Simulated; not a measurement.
## Liquid aqueous KCl at 289 K (120 atoms): a reference run and its variants

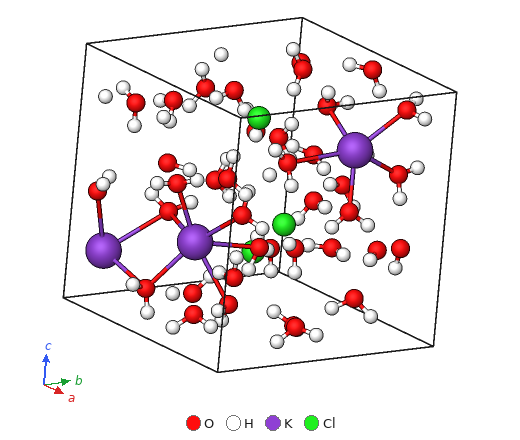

The cell (oxygen red, hydrogen white, potassium purple, chlorine green). Bonds to atoms that aren't drawn are left out. Some periodic images of atoms are drawn too.

Density of this cell: 1.17 g/cm³. The cell holds 120 atoms: 38 O, 76 H, 3 K and 3 Cl. Cell: a = 10.881 Å, b = 10.881 Å, c = 10.881 Å, α = 90.0°, β = 90.0°, γ = 90.0°. 38 H2O, 3 K+, 3 Cl- placed at random, at 1.17 g/cm³; overlaps pushed apart, then 10 ps at 389 K with Joung-Cheatham ions (J. Phys. Chem. B 112, 9020 (2008)); SPC/E water (Berendsen, Grigera and Straatsma, J. Phys. Chem. 91, 6269 (1987)). Snapshot after 20 ps at 289 K and fixed volume. The starting density is a measured one.

Geometry: as built.

Reference run: Kohn-Sham DFT, PBE, PAW (set soft_2), plane waves, cutoff 420 eV, Γ point, fixed occupations.

- r.m.s. force component: 0.5063 eV/Å
- pressure: -1.424 GPa
- gap (highest filled to lowest empty level): 4.08 eV
- SCF cycles: 9
- time: 6.9 s on 4 threads of AMD EPYC 9R45, shared host

**Question.** The same geometry is run again with each of these changes. How far do the results move, and how long does each run take?
- k-mesh 2×2×2
- spin polarised
- functional HSE06
- cutoff 350 eV

Each row is set against the plane-wave reference (Kohn-Sham DFT, PBE, PAW (set soft_2), plane waves; r.m.s. force component 0.506 eV/Å). Energies are set beside the reference only for runs with its functional, potentials and electron count. The program adds a Pulay correction for the finite basis to its stress, so pressure follows the cutoff otherwise than in a code without one. Times are for 4 threads of AMD EPYC 9R45, shared host. The reference's time includes ELF and grids, which some other runs skip.

| run | Δ force, r.m.s. (meV/Å) | share of r.m.s. force (%) | Δ energy (meV/atom) | Δ pressure (GPa) | Δ gap (eV) | cycles | time | host memory (GiB) |
| --- | --- | --- | --- | --- | --- | --- | --- | --- |
| reference | - | - | - | - | - | 9 | 6.9 s | 1.5 |
| k-mesh 2×2×2 | 1.54 | 0.304 | -0.170 | -0.0099 | 7.0e-4 | 9 | 35 s | 6.8 |
| spin polarised § | 0.009 | 0.0019 | 0 | 0 | -1.0e-4 | 12 | 6.7 s | 1.7 |
| functional HSE06 | 347 | 68.5 | - | -2.06 | 1.70 | 15 | 60 s | 3.0 |
| cutoff 350 eV | 9.44 | 1.87 | 35.3 | 0.0557 | -0.0075 | 9 | 4 s | 1.2 |

§ No starting moments were typed, so this run doesn't test for magnetism.

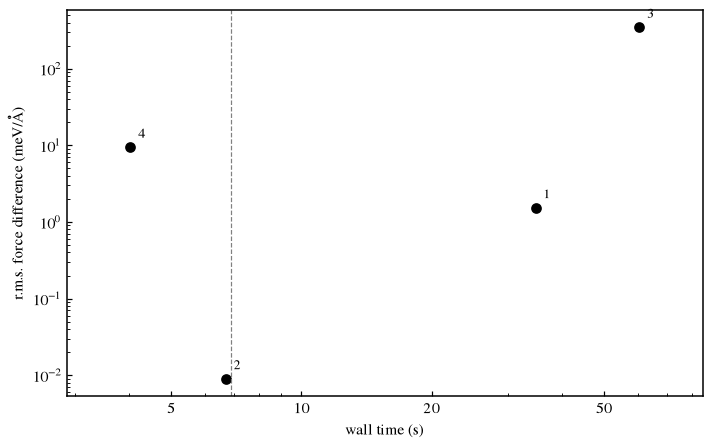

Force difference from the reference against wall time; the dashed line marks the reference's time. Points: 1 k-mesh 2×2×2; 2 spin polarised; 3 functional HSE06; 4 cutoff 350 eV.

The change to functional HSE06 moves the forces by 347 meV/Å r.m.s. (68 %). Left aside, for changing more than the model or being in doubt: spin polarised (0.009 meV/Å). Among numerical settings the force difference runs from 1.5 meV/Å (k-mesh 2×2×2) to 9.4 meV/Å (cutoff 350 eV). The gap changes by +1.70 eV with HSE06. 

[Hosts, paths, dates, database ids (printed as entryN), source tags and the programs' standing remarks are cut or masked in the printed files.]
